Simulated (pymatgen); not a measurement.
# FeSbO₄ seen with X-rays and with neutrons

FeSbO₄ in the tetragonal space group I4̄m2, with a = 3.940 Å and c = 9.974 Å (computed by DFT). The two patterns below are simulations from the same structure, for X-rays of 1.2398 Å and neutrons of 1.594 Å (without magnetic scattering). The axis d doesn’t depend on the wavelength, so lines of the same planes stand at the same place.

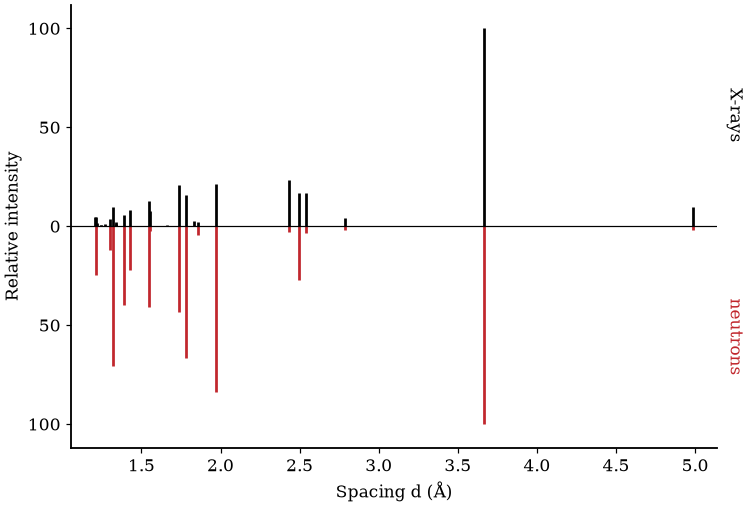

(101), at d = 3.664 Å, is the strongest line with both in the range shown. (200) goes from 22 % with X-rays to 84 % with neutrons. X-rays scatter from electrons, so Sb with 51 of them outweighs O with 8, and the atoms' scattering falls off towards small d. Neutrons scatter from nuclei, without such a fall-off, and with scattering lengths that have nothing to do with the number of electrons: 5.6 fm for Sb, 9.4 fm for Fe and 5.8 fm for O. The X-ray pattern was computed with B factors of 0.8 to 1.4 Å², the neutron pattern with B factors of 0.8 to 1.4 Å². Both patterns are scaled to their strongest line in the range shown; lines under about 1 % are missing. The structure is taken as given: this run doesn't tell whether it is the form that the compound takes at room conditions.

Wall times of the underlying runs (pymatgen, FeSbO4), all on 1 thread of Arm Neoverse V2, shared host:

| run | wall time |
| --- | --- |
| X-ray powder pattern | 1.3 s |
| neutron powder pattern | 1.4 s |
